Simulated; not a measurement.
# Lattice vibrations of Cs along high-symmetry lines

Cs (space group Im3̄m, No. 229), with a = 6.163 Å. The phonons were computed with PBE by linear response on a 6 × 6 × 6 mesh of wavevectors.

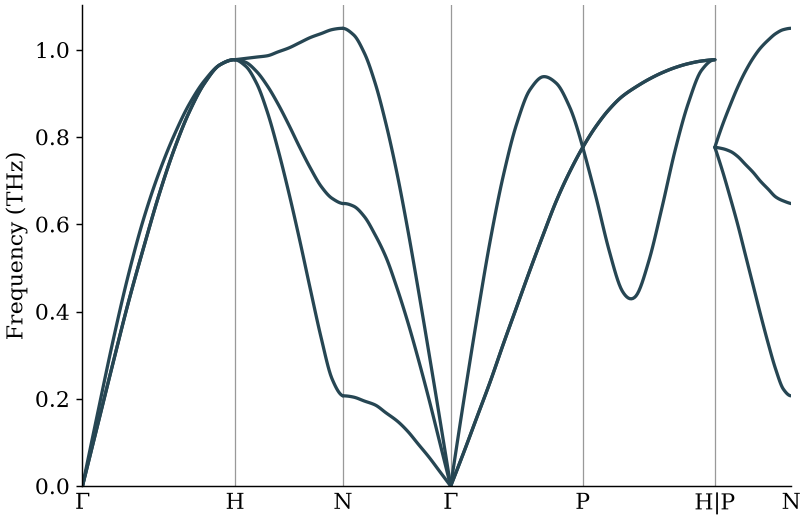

There is one atom in the primitive cell, so all three branches are acoustic. Along Γ–P, for example, the two lowest branches coincide: they are the transverse acoustic pair, which reaches 0.78 THz at P. The zero-point energy comes to 4.1 meV per atom.

| point | frequencies (THz) |
| --- | --- |
| Γ | 0.00 (3×) |
| H | 0.98 (3×) |
| N | 0.21, 0.65, 1.05 |
| P | 0.78 (3×) |

Measured cost: 3.5 min on 4 threads of AMD EPYC 7R43 (Zen 3), shared host (DFPT phonons and electron-phonon coupling, PBE, Cs, 1 atom, k-mesh 6×6×6, cutoff 517 eV, q-mesh 6×6×6).
